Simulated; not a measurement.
# The substitutional impurity Fe_Mg in MgO (Fm-3m) at charge −1, part 2 of 2

Wanted: the geometry of Fe_Mg at charge −1 in MgO (Fm-3m), and the states that it brings. We take a cell of 54 host atoms with 1 Mg taken out and 1 Fe put in.

Plane-wave PAW DFT, r2SCAN; relaxation and single points of a defect supercell at fixed charge in a uniform background.

So far: Starting point; Relaxing the atoms, r2SCAN.

In doubt: on Fe and Co compounds r2SCAN can change the orbital order between nearby geometries, unless the shell is half filled (steps 2, 3), which bears on forces and vibrations.

**2. Relaxing the atoms, r2SCAN (continued)**

Level of this step: plane-wave PAW DFT, r2SCAN; relaxation of all atoms of a defect supercell at fixed charge in a uniform background; PAW set soft_1.

Step by step:

```csv
step,energy less that of the first step (eV),largest force component (eV/Å)
1,0.0000,1.9948
2,-1.0768,1.2138
3,-1.0429,1.4194
4,-1.4930,0.1335
5,-1.5022,0.0609
6,-1.4845,0.3318
7,-1.5037,0.0128
8,-1.5038,0.0091
9,-1.5038,0.0038
10,-1.5038,0.0020
```

Relaxation steps 3, 6 were tried and not accepted.

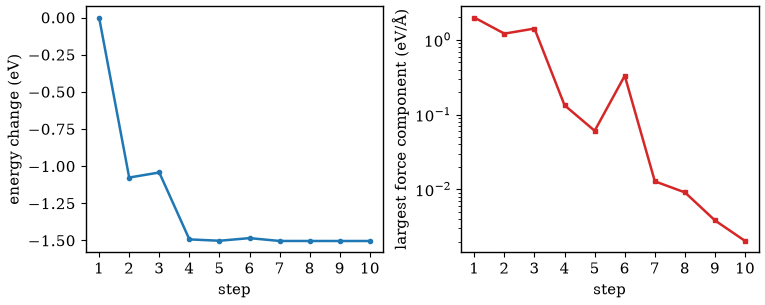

Energy and largest force along the relaxation.

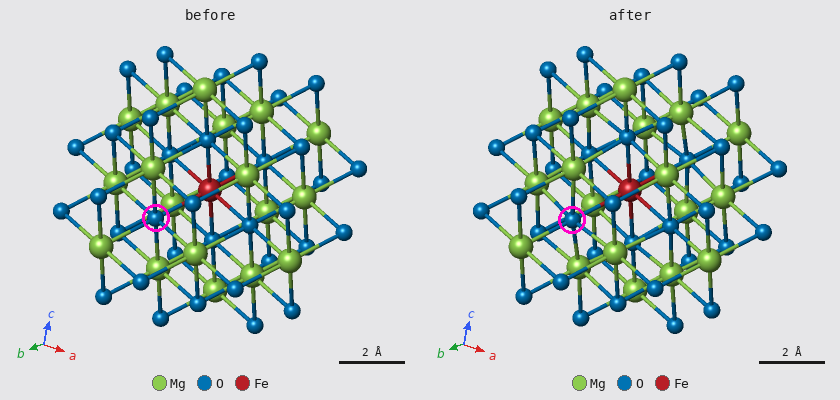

Before and after: the atoms that start within 5 Å of the centre. O32, which moves most, is ringed if it is among them.

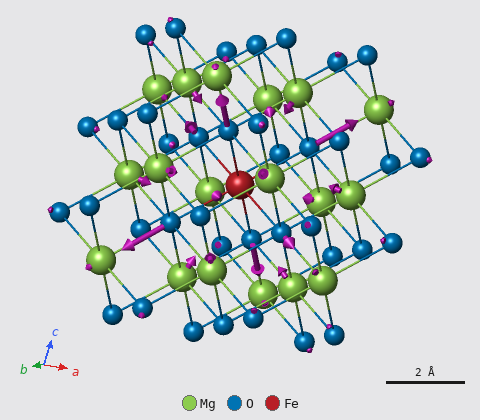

Displacements in the relaxation from the typed sites near the centre, exaggerated, the mean shift taken out; the longest in the cell stands for 0.13 Å.

The atoms that moved most (Å, from the sites as typed, ahead of the random displacement, the mean shift of all atoms taken out):

```csv
atom,dx,dy,dz,length
O32,-0.003,-0.127,-0.001,0.127
O46,0.003,0.126,0.002,0.126
O50,0.003,0.001,0.123,0.123
O28,-0.003,-0.001,-0.122,0.122
O34,0.051,0.003,0.003,0.051
O44,-0.050,-0.003,-0.002,0.051
Mg47,0.000,-0.026,0.027,0.038
Mg37,0.000,0.026,-0.027,0.037
```

The largest force component ends at 0.0020 eV/Å, within the tolerance of 0.02 eV/Å. The energy fell by 1.50 eV, counted from the randomly displaced start.

Neighbours of Fe51 at the end:

```csv
atom,distance (Å)
O34,2.154
O44,2.154
O28,2.226
O50,2.226
O32,2.230
O46,2.230
Mg47,2.937
Mg37,2.938
Mg33,2.939
Mg15,2.940
Mg21,2.940
Mg9,2.941
Mg13,2.941
Mg35,2.941
Mg49,2.943
Mg53,2.943
```

**3. Levels and charges at this geometry**

The relaxed structure is kept and the sampling changed to a 2×2×2 shifted mesh. This run also reports how far each state near the gap is spread, and the spin density at the nuclei.

The sampling is now a 2×2×2 shifted mesh.

The input, qm1_M1.point/input.yaml:

```yaml
crystal:
  checkpoint: "../qm1_M1.relax_smeared.run"
  host: checkpoint
total_charge: -1
basis:
  ecutwfc: 500
  xc_grid: 2
hamiltonian:
  xc: r2scan
  pseudopotentials: { kind: paw, paw: { folder: soft_1 } }
kpoints:
  mp_grid: { grid: [2, 2, 2], shift: [0.5, 0.5, 0.5] }
magnetization:
  spin_polarized: true
  initial_magnetization: 1
  spin_locking: { lock_magnetization: hard }
scf:
  occupations: { method: fermi_dirac, width: 0.01 }
  max_iter: 100
output:
  forces: true
  eigenvalues: true
  charged_corrections:
    epsilon: 3.24
    static_epsilon: 10.37
    defect_position: [0.666667, 0.666667, 0.333333]
  eigenstates: { localisation: true }
  populations: true
  efg: {}
checkpoint:
  read: "../qm1_M1.relax_smeared.run"
  write: "../qm1_M1.point.run"
  compress: false
  write_wavefunctions: false
  write_every: 100000
```

The run is started by

```bash
$ dft run input.yaml --threads 8 --pin off --max-ram 15073MiB --backend cpu --events-out ev --progress --plain --runs-dir out
```

Numbers of over 12 decimals in the logs are rounded to 6 here.

What it wrote:

```text
[...]
crystal.checkpoint: the structure is that of <dir>, a `relax` run, at its step 10: its result, under r2scan at a charge of -1 e; 54 atoms read, 1 with a starting moment; crystal.structure_sha256 for this input is
[...]
Crystal: 54 atoms, lattice volume = 502.776 Å³
Basis set: ecut = 500 eV, 12675 PW (Γ), exchange–correlation on 144×144×144 points (8 copies of the dense FFT grid, shifted against one another)
Bands: 274, of which v1, the nominal top of the filled ones, is band 220 counted from 1 (219 counted from 0)
Symmetry: 1 space group operations
[...]
k-points: 4 of 8 (time reversal used)
[...]
Stability of the state it starts from, as read at its close in the collinear treatment: not read, because the mixer in use, unlike msr1, does not test its closes by its own steps (another_mixer); its run was given moments
Starting moments: Σ|m| = 1 μB on 1 of 54 sites; this step starts from the density that it was given
[...]
SCF iter   1: F=—  HF=-69997.151420 eV  |F-HF|=—  |Δ(HF+E_count)|=         —  Δρ=1.11e-3 (↑1.11e-3 ↓1.09e-3)  dr2=1.88e-2  dr2_τ=3.15e-4  dr2_m=6.52e-5  M=1.000 μB ∫|m|=1.523 μB  β_m=1.20  ethr=3.90e-6  ⟨swp⟩=5.8  Hψ=14206  notcnv=0
[...]
spin=Collinear: Resta preconditioning applied to the charge; magnetization (m = ρ↑ − ρ↓) channel mixes plain (no charge-response kernel on spin).
SCF iter   2: F=—  HF=-69997.147828 eV  |F-HF|=—  |Δ(HF+E_count)|=   3.59e-3  Δρ=5.70e-4 (↑5.70e-4 ↓5.63e-4)  dr2=4.44e-3  dr2_τ=5.91e-5  dr2_m=2.15e-6  M=1.000 μB ∫|m|=1.523 μB  β_m=1.20  ethr=3.90e-6  ⟨swp⟩=2.8  Hψ=3302  notcnv=0  κ⁻¹=1.0e0(r=1)
[...]
SCF iter  13: F=-69997.148200 eV  HF=-69997.148200 eV  |F-HF|=1.22e-7  |Δ(HF+E_count)|=   7.41e-7  Δρ=2.48e-6 (↑2.48e-6 ↓2.06e-6)  dr2=2.33e-8  dr2_τ=3.92e-10  dr2_m=3.24e-9  M=1.000 μB ∫|m|=1.524 μB  ethr=9.77e-12  ⟨swp⟩=5.9  Hψ=9041  notcnv=0
SCF 1 converged in 13 iterations: F = -69997.148200 eV  dr2 = 2.33e-8
[...]
this state was not tested for a lower state beside it, because the mixer in use, unlike msr1, does not test its closes by its own steps (another_mixer; see scf.mixing.algorithm and scf.lower_state_search)
SCF converged after 13 iterations
Magnetization: 1.0000 μB (220.0000 up, 219.0000 down)
Absolute magnetization: 1.7333 μB (∫|ρ↑−ρ↓|, with the PAW one-centre terms)
[...]
Per-site moments (μB) at R_I (Å): [(0.00097602, 0.823270), (-3.0508990039316127e-5, 0.864912), (-7.596695435827245e-6, 0.866203), [... 51 left out ...]
Free energy (F): -69997.148200 eV
[...]
Internal energy: -69997.148200 eV  (E = F + TS)
E sigma→0 (E₀):  -69997.148200 eV
Fermi energy:    13.308854 (↑ 13.309860, ↓ 13.293388) eV
[...]
--- Forces (eV/Å), atoms counted from 1 ---
  atom   1  Mg     0.00154832     0.00452991     0.00795557
  atom   2  O     -0.00610117    -0.00063400     0.00292498
  [... 10 atoms left out ...]
  atom  13  Mg     0.00403279    -0.00000963    -0.00629009
  [... 7 atoms left out ...]
  atom  21  Mg    -0.00323939     0.00612886     0.00022132
  [... 6 atoms left out ...]
  atom  28  O      0.00690790     0.00489801    -0.00154353
  [... 3 atoms left out ...]
  atom  32  O      0.00780584     0.00688131     0.00401618
  [... 1 atom left out ...]
  atom  34  O      0.02576954     0.00031935    -0.00128946
  [... 2 atoms left out ...]
  atom  37  Mg    -0.00008903     0.01131192    -0.01020646
  [... 6 atoms left out ...]
  atom  44  O     -0.02642354     0.00098553    -0.00064752
  [... 1 atom left out ...]
  atom  46  O     -0.00754808    -0.00561971    -0.00604582
  [... 3 atoms left out ...]
  atom  50  O     -0.00709317    -0.00380613     0.00013037
  atom  51  Fe    -0.00004127     0.00093485    -0.00008885
  [... 3 atoms left out ...]
  max |Σ_I F_I| component: 4.53e-2 eV/Å
--- PAW observables at the nuclei: V_zz in 10²¹ V/m², potentials from the cell's mean, atoms counted from 1 ---
  [... 24 lines on atoms farther from the defect left out ...]
  atom  13  Mg V_zz =    -0.237358   η = 0.0630   by run symmetry: allowed
            electrostatic potential = -1105.635787 V   contact ρ = 7811.525434 e/Å³   contact ρ_s (e/Å³): all electrons -0.001505, valence -0.001537
  [... 14 lines on atoms farther from the defect left out ...]
  atom  21  Mg V_zz =    -0.243471   η = 0.0961   by run symmetry: allowed
[...]
atom  28  O  V_zz =    +0.607710   η = 0.5453   by run symmetry: allowed
[...]
atom  32  O  V_zz =    +0.575155   η = 0.5114   by run symmetry: allowed
[...]
atom  34  O  V_zz =    +1.444590   η = 0.3116   by run symmetry: allowed
[...]
atom  37  Mg V_zz =    -0.293153   η = 0.0114   by run symmetry: allowed
[...]
atom  44  O  V_zz =    +1.445205   η = 0.3116   by run symmetry: allowed
[...]
atom  46  O  V_zz =    +0.574091   η = 0.5168   by run symmetry: allowed
[...]
atom  50  O  V_zz =    +0.607451   η = 0.5399   by run symmetry: allowed
[...]
atom  51  Fe V_zz =   +14.569564   η = 0.4293   by run symmetry: allowed
[...]
--- Charged-cell corrections in eV (Makov–Payne, q = -1.000 e, ε = 3.240 of the electrons, 10.370 with the ions) ---
[...]
E_corr1          = +0.807157  (monopole, q²α_M/2εL)
  F Makov-Payne    = n/a  (the rows are of the electrons' constant alone; dft place-levels tells what screens the charge)
[...]
--- Band table (eV; the first three rows and the last of 8) ---
[...]
[... further k-points left out ...]
--- Löwdin populations: 54 sites ---
  site symbol       q [e]    m [muB]
     0     Mg      8.4389     0.0015
     1      O      7.4288     0.0001
  [... 10 atoms left out ...]
    12     Mg      8.4354    -0.0001
  [... 7 atoms left out ...]
    20     Mg      8.4354    -0.0001
  [... 6 atoms left out ...]
    27      O      7.3861     0.0170
  [... 3 atoms left out ...]
    31      O      7.3870     0.0180
  [... 1 atom left out ...]
    33      O      7.3675    -0.0049
  [... 2 atoms left out ...]
    36     Mg      8.4353    -0.0003
  [... 6 atoms left out ...]
    43      O      7.3675    -0.0049
  [... 1 atom left out ...]
    45      O      7.3870     0.0180
  [... 3 atoms left out ...]
    49      O      7.3862     0.0170
    50     Fe     15.4964     0.9452
  [... 3 atoms left out ...]
  spilling = 0.008765 (of n_electrons = 439.000000)
```

Elapsed: 3.1 min, on 8 threads of Arm Neoverse N1, shared host; peak memory 6.5 GiB; 24 min of CPU time.

The column dr2 measures how far the density is from self-consistency, as an energy; F and HF (Harris–Foulkes) agree once it is small.

Under r2SCAN at a 2×2×2 shifted mesh the largest force component on this structure is 0.03 eV/Å.

From eigenstates.tsv, first k-point; energies on the run's zero. The participation number counts the atoms that a state is spread over, of 54; bands count from 0.

| spin | band | energy (eV) | occupation | participation | largest share on | share |
| --- | --- | --- | --- | --- | --- | --- |
| down | 213 | 7.467 | 1.00 | 26.1 | O24 | 0.07 |
| down | 214 | 7.764 | 1.00 | 29.9 | O32 | 0.04 |
| down | 215 | 7.776 | 1.00 | 28.3 | O24 | 0.05 |
| down | 216 | 11.921 | 1.00 | 1.4 | Fe51 | 0.86 |
| down | 217 | 12.515 | 1.00 | 1.3 | Fe51 | 0.86 |
| down | 218 | 12.657 | 1.00 | 1.4 | Fe51 | 0.86 |
| down | 219 | 13.892 | 0.00 | 53.5 | Fe51 | 0.03 |
| down | 220 | 15.280 | 0.00 | 1.6 | Fe51 | 0.80 |
| down | 221 | 15.825 | 0.00 | 50.0 | Fe51 | 0.05 |
| down | 222 | 16.173 | 0.00 | 1.7 | Fe51 | 0.77 |
| down | 223 | 16.442 | 0.00 | 46.5 | Fe51 | 0.05 |
| up | 214 | 7.758 | 1.00 | 30.0 | O2 | 0.04 |
| up | 215 | 7.765 | 1.00 | 28.9 | O24 | 0.05 |
| up | 216 | 11.423 | 1.00 | 1.4 | Fe51 | 0.85 |
| up | 217 | 11.883 | 1.00 | 1.3 | Fe51 | 0.87 |
| up | 218 | 12.618 | 1.00 | 1.3 | Fe51 | 0.86 |
| up | 219 | 12.738 | 1.00 | 1.4 | Fe51 | 0.84 |
| up | 220 | 13.877 | 0.00 | 52.2 | Fe51 | 0.04 |
| up | 221 | 14.268 | 0.00 | 1.5 | Fe51 | 0.82 |
| up | 222 | 15.800 | 0.00 | 51.2 | Fe51 | 0.04 |
| up | 223 | 16.414 | 0.00 | 46.4 | Fe51 | 0.06 |
| up | 224 | 16.613 | 0.00 | 50.0 | O34 | 0.03 |

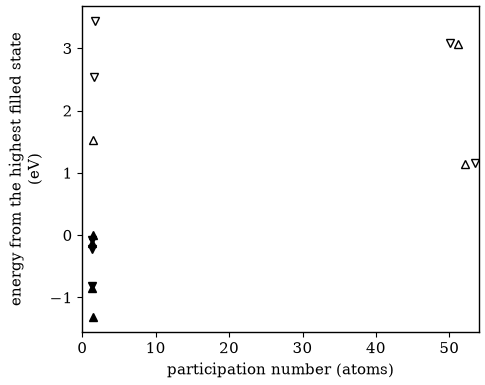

States next to the filling edge at the first k-point: energy against spread. Filled marks are occupied, open marks empty; triangles up and down are the spins.

Under r2SCAN at the first k-point of a 2×2×2 shifted mesh, the highest filled state is spin up, spread over 1 of 54 atoms, and the lowest empty one, 1.14 eV above it, is spin up, spread over 52 of 54 atoms.

Löwdin populations of the atoms near the centre, and their excess over far atoms of the same element, which can also hold differences between inequivalent host sites (the log counts sites from 0):

```
atom  distance from the centre (Å)  electrons  excess
Fe51                          0.01     15.496       -
 O34                          2.15      7.368  -0.061
 O44                          2.16      7.368  -0.061
 O50                          2.22      7.386  -0.043
 O32                          2.22      7.387  -0.042
 O28                          2.24      7.386  -0.043
 O46                          2.24      7.387  -0.042
Mg37                          2.93      8.435  -0.003
```

The largest moments in the atoms' spheres: Fe51 0.90, O32 0.02, O46 0.02, O50 0.01, O28 0.01, O44 -0.01 μB.

Isotropic hyperfine couplings from the contact spin densities (Fermi contact term with core polarisation, no dipolar part), the largest:

```csv
atom,isotope,distance from the centre (Å),contact spin density (e/Å³),A (MHz)
O32,17O,2.22,0.355,-31.9
O46,17O,2.24,0.355,-31.9
O50,17O,2.22,0.337,-30.3
O28,17O,2.24,0.337,-30.3
Fe51,57Fe,0.01,-1.04,-22.2
Mg19,25Mg,4.22,0.0611,-2.5
Mg11,25Mg,4.23,0.0610,-2.5
Mg1,25Mg,4.21,0.0586,-2.4
Mg29,25Mg,4.23,0.0585,-2.4
O10,17O,4.71,0.0147,-1.3
```

From the caveats of place-levels on the r2SCAN run of this state at a 2×2×2 shifted mesh, each cut to its opening words:

- charge −1 (1 μB): its alignment with the host at atomic sites is doubtful: the cell is too small to show whether the defect's potential has decayed: take a larger one
- charge −1 (1 μB): flagged: stability check not made

**4. What came out**

```json
{"charge": "−1", "total moment": "1.00 μB, locked in the input", "energy over the lowest state of this charge, uncorrected": "0.65 eV", "energy gained in the first finished relaxation of this state as set up": "1.50 eV, from the randomly displaced start", "largest displacement from the ideal sites": "0.13 Å", "neighbours of Fe51": "O 2.15, O 2.15, O 2.23, O 2.23, O 2.23, O 2.23 Å", "correction by place-levels, image charge and alignment (r2SCAN)": "0.09 eV", "move of Fe51 off its site": "0.00 Å", "highest filled state at the first k-point": "spin up, spread over 1 of 54 atoms", "lowest empty state at the first k-point": "1.14 eV above it, spin up, spread over 52 of 54 atoms", "largest moment in an atom's sphere": "0.90 μB on Fe51", "largest contact hyperfine coupling": "-32 MHz (17O, O32)"}
```

What this shows: At charge −1 the cell relaxes by 1.50 eV from its start (a figure that depends in part on that start) in its first finished relaxation; after the last one (r2SCAN) atoms stand up to 0.13 Å from the ideal sites; at the first k-point the highest filled state is spread over 1 of 54 atoms and the lowest empty one lies 1.14 eV above it. place-levels (r2SCAN) holds charge −1 at 3 μB (lowest) and 1 μB (0.66 eV over the lowest), and puts (0/−1) at 5.12 eV above the valence top, with a gap of 5.68 eV. Another run of this charge, with another spin or start, lies 0.65 eV lower under r2SCAN at a 2×2×2 shifted mesh, so this is not the ground state. The energy fell by 1.504 eV from the randomly displaced start; against the sites as typed, O32 ends farthest off, by 0.13 Å, once the mean shift is taken out. Fixed occupations did not converge here, and a width of 0.01 eV did. Limits: the images are only 8.9 Å apart; r2SCAN makes the gap too small and tends to spread out bound carriers.

[Logs are printed without paths, hosts, clocks, repeated set-up lines and the standing remarks that a program may print on its own settings, such as how far it seeks lower states.]

[Hosts, paths, dates, database ids (printed as entryN), source tags and the programs' standing remarks are cut or masked in the printed files.]

[A defect's name tells the site on which it was built; relaxed atoms can leave that site.]

[For some hosts the program warned that the k-mesh of the response run may be too coarse for force constants and the static dielectric constant; such warnings are not shown here.]
